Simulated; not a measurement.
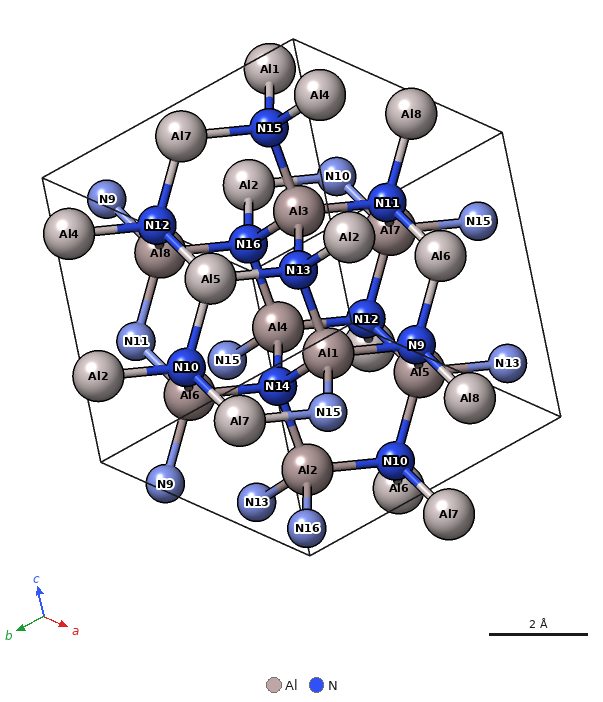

Fig. 1: The structure as given in the input (ball-and-stick view of the cell of the calculation, seen at an oblique angle; neighbours outside the cell are drawn fainter; atoms are numbered from 1 in the order of the input). Near neighbours in the crystal (not all of them lie inside the picture): Al has 4 N at 1.89 to 1.90 Å; N has 4 Al at 1.89 to 1.90 Å.

## AlN: single-point calculation

AlN (16 atoms in the cell), computed with DFT r2SCAN, scalar-relativistic, plane waves, PAW, no spin polarisation.

The structure derives from an entry of the Crystallography Open Database. It belongs to a series of runs on one base structure; here: the relaxed cell repeated 4 times. Figures and captions count atoms from 1; the log counts them from 0 in places.

Output:
```
Engine: dft, x86_64-unknown-linux-gnu
Pseudopotentials: kind: paw
Pseudopotential: Al, paw, valence charge 3, recommended cutoff 500 eV (meta_gga), Al.paw
Pseudopotential: N, paw, valence charge 5, recommended cutoff 500 eV (meta_gga), N.paw
Functional definition: r2SCAN
  parameter k0 = 0.174
  parameter k1 = 0.065
  parameter a1 = 4.9479
  exchange = r2scan_x(k0 = k0, k1 = k1, a1 = a1)
  correlation = r2scan_c
Crystal: 16 atoms, lattice volume = 166.445 Å³
Basis set: ecut = 500 eV, 4247 PW (Γ), exchange–correlation on 180×180×192 points (64 copies of the dense FFT grid, shifted against one another)
Bands: 48, of which v1, the nominal top of the filled ones, is band 32 counted from 1 (31 counted from 0)
Symmetry: 16 space group operations
Space group: P63mc (ITA 186), of the structure as read, at distance tolerance 5.5e-5 Å
k-points: 46 of 216 (time reversal used)
Non-local potential: Al, projectors of the file, l = 0: 2, l = 1: 2, l = 2: 1
Non-local potential: N, projectors of the file, l = 0: 2, l = 1: 2, l = 2: 1
PAW form: soft (Blöchl's): semilocal exchange-correlation on the pseudo side does not see the compensation charge
PAW frozen core: Al, regenerated for the run's functional (the file was generated under x = pbe(κ = 0.804, μ = 0.2195149727645171), c = pbe(β = 0.06672455060314922))
PAW frozen core: N, regenerated for the run's functional (the file was generated under x = pbe(κ = 0.804, μ = 0.2195149727645171), c = pbe(β = 0.06672455060314922))
PAW one-centre angular grid: Al, 302 points (default); XC on 160 Gauss nodes
PAW one-centre angular grid: N, 302 points (default); XC on 160 Gauss nodes
Initial density: superposition of atomic densities (neutral atoms: chi_scale 0, normalization atom), corrected by the library's trained network
Initial wavefunctions: pseudopotential atomic-orbital guess
Functional: x = r2scan, c = r2scan; τ floored in thin density (d = 2e-4 eV/Å³)
SCF iter   1: F=—  HF=-7427.313900 eV  |F-HF|=—  |Δ(HF+E_count)|=         —  Δρ=6.59e-3  dr2=7.04e-2  dr2_τ=1.26e0  ethr=1.77e-3  ⟨swp⟩=7.0  Hψ=10921  notcnv=0  defer=74
preconditioner: auto → Resta (q_TF=auto, 2.327 Å⁻¹)  ε∞=3.6  [insulator: Δε(μ)=4.782 eV  Ē_g=14.232 eV  σ=0.050 eV  W_gap=1.00  n_scr=34 (ndim 8)  ℏωp=23.0 eV  f_vac=0.000  D(μ)=0.00/eV (n_scr^D=0)  ε∞_Penn≈3.6]
SCF iter   2: F=—  HF=-7427.886727 eV  |F-HF|=—  |Δ(HF+E_count)|=   5.73e-1  Δρ=4.98e-3  dr2=3.17e-2  dr2_τ=7.19e-4  ethr=1.10e-4  ⟨swp⟩=3.0  Hψ=4618  notcnv=0  defer=389
SCF iter   3: F=—  HF=-7427.882092 eV  |F-HF|=—  |Δ(HF+E_count)|=   4.63e-3  Δρ=1.64e-3  dr2=4.46e-3  dr2_τ=1.96e-4  ethr=4.96e-5  ⟨swp⟩=2.0  Hψ=3484  notcnv=0  defer=389
SCF iter   4: F=—  HF=-7427.881578 eV  |F-HF|=—  |Δ(HF+E_count)|=   5.14e-4  Δρ=3.31e-4  dr2=2.29e-4  dr2_τ=3.39e-5  ethr=6.96e-6  ⟨swp⟩=2.0  Hψ=3244  notcnv=0  defer=389
SCF iter   5: F=—  HF=-7427.881566 eV  |F-HF|=—  |Δ(HF+E_count)|=   1.19e-5  Δρ=1.23e-4  dr2=2.79e-5  dr2_τ=4.13e-7  ethr=3.57e-7  ⟨swp⟩=2.0  Hψ=3291  notcnv=0  defer=389
SCF iter   6: F=—  HF=-7427.881536 eV  |F-HF|=—  |Δ(HF+E_count)|=   2.93e-5  Δρ=2.87e-5  dr2=1.59e-6  dr2_τ=2.23e-8  ethr=4.36e-8  ⟨swp⟩=2.0  Hψ=3257  notcnv=0  defer=389
SCF iter   7: F=-7427.881536 eV  HF=-7427.881536 eV  |F-HF|=3.39e-9  |Δ(HF+E_count)|=   1.00e-7  Δρ=2.43e-6  dr2=1.15e-8  dr2_τ=1.19e-10  ethr=1.56e-10  ⟨swp⟩=15.1  Hψ=16011  notcnv=0
SCF 1 converged in 7 iterations: F = -7427.881536 eV  dr2 = 1.15e-8
  greatest PAW one-centre occupation: 0.794 electrons in one spin orbital (limit 2), on the N atom at site 15 (counted from 0), in its partial waves of l = 0
SCF converged after 7 iterations
Free energy (F): -7427.881536 eV
Harris-Foulkes:  -7427.881536 eV  (|F-HF|=3.39e-9)
Internal energy: -7427.881536 eV  (E = F + TS)
E sigma→0 (E₀):  -7427.881536 eV
Fermi energy:    9.369439 eV
--- Per-component energies (eV) ---
  E_band       = 92.613692
  E_kinetic    = 1285.489118
  E_local      = -1794.767877  (includes V_loc(G=0)·N_el)
  E_nonlocal   = 434.095179
  E_hartree    = 629.394955
  E_xc         = -791.303887
  E_vxc        = -953.964921  (∫ρ·V_xc dr)
  E_paw        = -4819.746474  (= ΣΔE_a)
  E_vpaw       = -188.236450  (= ΣTr[D̂ρ^β])
  E_aug_tail   = 0.000152  (compensation charges beyond the density's cutoff)
  E_vtau       = 51.212461  (kinetic-family band-sum trace: ∫τ·v_τ [+ j·A + Jᵃ·Aᵃ] dr)
  E_ewald      = -2370.325320
  E_core_change = -0.717381  (= ΣΔE_core)
  E_smearing   = -0.000000  (= −TS)
  E_closure    = -0.000000  (closes the sum)
  Σ components = -7427.881536   (vs F -7427.881536, Δ=0.00e0)
--- Forces (eV/Å), atoms counted from 1 ---
  atom   1  Al     0.00001084     0.00000626     0.00000808
  atom   2  Al     0.00001084     0.00000626     0.00000808
  atom   3  Al     0.00001084     0.00000626     0.00000808
  atom   4  Al     0.00001084     0.00000626     0.00000808
  atom   5  Al    -0.00001084    -0.00000626     0.00000808
  atom   6  Al    -0.00001084    -0.00000626     0.00000808
  atom   7  Al    -0.00001084    -0.00000626     0.00000808
  atom   8  Al    -0.00001084    -0.00000626     0.00000808
  atom   9  N     -0.00000214    -0.00000124     0.00000395
  atom  10  N     -0.00000214    -0.00000124     0.00000395
  atom  11  N     -0.00000214    -0.00000124     0.00000395
  atom  12  N     -0.00000214    -0.00000124     0.00000395
  atom  13  N      0.00000214     0.00000124     0.00000395
  atom  14  N      0.00000214     0.00000124     0.00000395
  atom  15  N      0.00000214     0.00000124     0.00000395
  atom  16  N      0.00000214     0.00000124     0.00000395
  max |Σ_I F_I| component: 9.62e-5 eV/Å
--- Stress (GPa, compression-positive) ---
        0.014291       0.000059       0.000000
        0.000059       0.014223       0.000000
       -0.000000      -0.000000       0.013094
  P = ⅓ Tr σ = 0.0139 GPa (0.139 kbar)
--- Band table (eV; the first three rows and the last of 46) ---
  k-point 0: bands = ["-9.0528", "-7.1115", "-6.9384", "-6.7462", "-6.7462", "-6.7462", "-6.7462", "-6.4256", "0.8602", "1.2657", "1.2657", "1.2657", "1.2657", "1.4134", "2.7079", "3.5407", "4.7877", "5.1592", "5.4282", "5.4282", "5.4282", "5.4282", "5.5348", "5.5348", "5.5348", "5.5348", "6.0434", "6.0434", "6.2192", "6.7060", "6.7060", "6.9294", "11.8095", "12.9290", "12.9290", "12.9290", "12.9290", "13.3838", "13.5006", "14.4565", "15.9633", "17.0854", "17.0854", "17.0854", "17.0854", "18.1759", "18.5303", "18.6588"]
  k-point 1: bands = ["-8.9637", "-7.3450", "-6.8885", "-6.7521", "-6.7521", "-6.7521", "-6.7521", "-6.3884", "0.9680", "1.3960", "1.3960", "1.3960", "1.3960", "1.6670", "2.9277", "3.1557", "4.8530", "4.9228", "4.9228", "4.9228", "4.9228", "5.5032", "5.6339", "5.7926", "5.7926", "5.7926", "5.7926", "5.9242", "6.2576", "6.3007", "6.6932", "6.8906", "12.2269", "13.2217", "13.2217", "13.2217", "13.2217", "13.6081", "13.6496", "14.8310", "15.9081", "17.2066", "17.2066", "17.2066", "17.2066", "18.1106", "18.1677", "18.3614"]
  k-point 2: bands = ["-8.7050", "-7.8158", "-6.7638", "-6.7638", "-6.7638", "-6.7638", "-6.7526", "-6.4259", "1.2853", "1.7165", "1.7165", "1.7165", "1.7165", "2.3827", "2.4479", "3.5606", "4.2637", "4.2637", "4.2637", "4.2637", "4.6254", "5.0401", "5.4205", "5.6437", "5.9143", "5.9143", "5.9143", "5.9143", "6.0551", "6.3623", "6.6258", "6.7546", "13.1047", "13.8818", "13.8818", "13.8818", "13.8818", "13.9196", "14.3328", "15.5329", "15.7237", "16.9405", "17.1104", "17.1104", "17.1104", "17.1104", "17.6052", "18.2401"]
  k-point 45: bands = ["-7.5425", "-7.5425", "-7.5425", "-7.5425", "-7.1985", "-7.1985", "-6.3530", "-6.3530", "2.2490", "2.2490", "2.8196", "2.8196", "2.8521", "2.8521", "2.8521", "2.8521", "3.3594", "3.3594", "4.0598", "4.0598", "5.0862", "5.0862", "5.3020", "5.3020", "5.3020", "5.3020", "5.4797", "5.4797", "5.8621", "5.8621", "5.8621", "5.8621", "13.3169", "13.3169", "14.1945", "14.1945", "14.1945", "14.1945", "15.5431", "15.5431", "16.7027", "16.7027", "17.3602", "17.3602", "17.3602", "17.3602", "17.6574", "17.6574"]
```

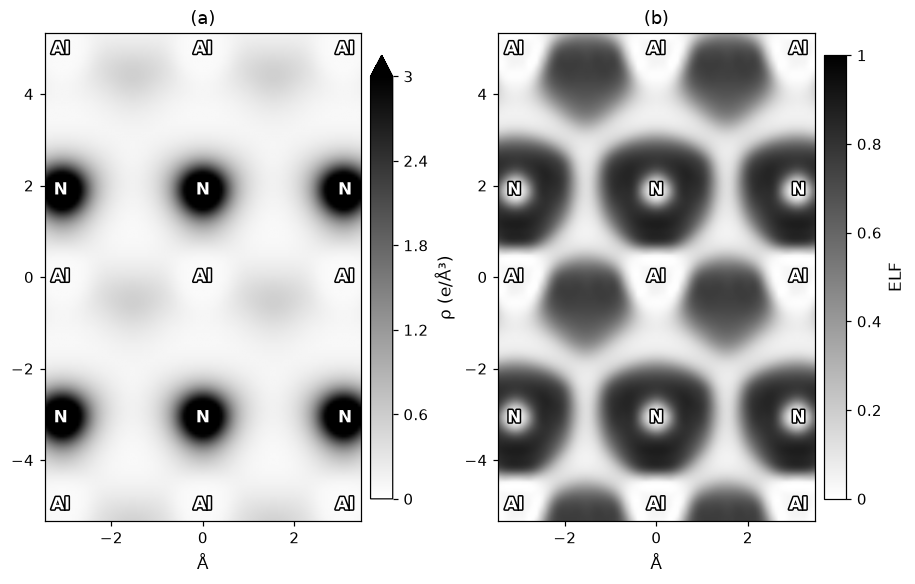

Fig. 2: (a) valence electron density; (b) electron localisation function on the (110) plane of the calculation cell. Atoms in the plane: Al and N. Al–N (1.90 Å): ρ is about 0.68 e/Å³ halfway; the ELF is about 0.85 at the midpoint. Away from the nuclei the density in this plane falls to 0.07 e/Å³ at its lowest. Core electrons are frozen (PAW), so the fields are smoothed inside the atomic spheres.

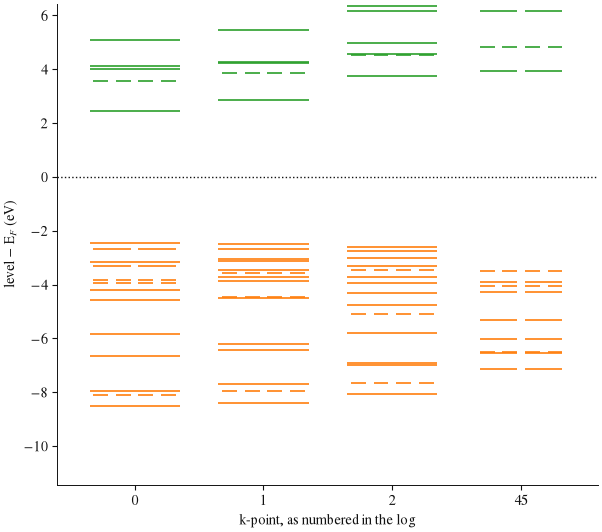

Fig. 3: Kohn–Sham levels near the Fermi level (dotted) at the few k-points that the log prints; levels within 0.02 eV of each other stand side by side. Among these points the highest filled and lowest empty levels are 4.88 eV apart, which is the gap on the mesh.

This output came from the following input.

The input:
```yaml
crystal:
  lattice:
    - [1.5533326731, -2.6904511108, 4.9784048411]
    - [1.5533326731, -2.6904511108, -4.9784048411]
    - [3.1066653462, 5.3809022217, 0.0]
  atoms:
    - { symbol: Al, position: [0.3341797843, 0.3324868823, 0.1666666667] }
    - { symbol: Al, position: [0.8341797843, 0.8324868823, 0.1666666667] }
    - { symbol: Al, position: [0.3341797843, 0.3324868823, 0.6666666667] }
    - { symbol: Al, position: [0.8341797843, 0.8324868823, 0.6666666667] }
    - { symbol: Al, position: [0.9175131177, 0.4158202157, 0.3333333333] }
    - { symbol: Al, position: [0.4175131177, 0.9158202157, 0.3333333333] }
    - { symbol: Al, position: [0.9175131177, 0.4158202157, 0.8333333333] }
    - { symbol: Al, position: [0.4175131177, 0.9158202157, 0.8333333333] }
    - { symbol: "N", position: [0.5249868823, 0.1416797843, 0.1666666667] }
    - { symbol: "N", position: [0.0249868823, 0.6416797843, 0.1666666667] }
    - { symbol: "N", position: [0.5249868823, 0.1416797843, 0.6666666667] }
    - { symbol: "N", position: [0.0249868823, 0.6416797843, 0.6666666667] }
    - { symbol: "N", position: [0.1083202157, 0.2250131177, 0.3333333333] }
    - { symbol: "N", position: [0.6083202157, 0.7250131177, 0.3333333333] }
    - { symbol: "N", position: [0.1083202157, 0.2250131177, 0.8333333333] }
    - { symbol: "N", position: [0.6083202157, 0.7250131177, 0.8333333333] }
basis:
  ecutwfc: 500
kpoints:
  mp_grid: { grid: [6, 6, 6] }
hamiltonian:
  xc: r2scan
scf:
  occupations: { method: gaussian, width: 0.05 }
output:
  forces: true
  stress: true
  eigenvalues: true
  write_density: true
  write_potential: true
  elf: true
  volumetric_format: npy
```

Command:
```bash
dft run input.yaml --threads 2 --pin off --max-ram 5120MiB --backend cpu --events-out ev --progress --plain --runs-dir out
```

Summary:

- outcome: converged
- space group (tolerance 0.01 Å): P6₃mc (186)
- electrons treated: 64
- free energy: −7427.8815 eV
- Fermi energy: 9.369 eV
- gap on the k-point mesh: 4.88 eV
- pressure: 0.01 GPa
- largest force (length of the vector): under 0.001 eV/Å
- hardware: 2 threads of Intel Xeon (Sapphire Rapids), 32 GiB of memory available, shared host
- wall time: 26 s (CPU time 52 s)
- peak memory: 0.97 GiB
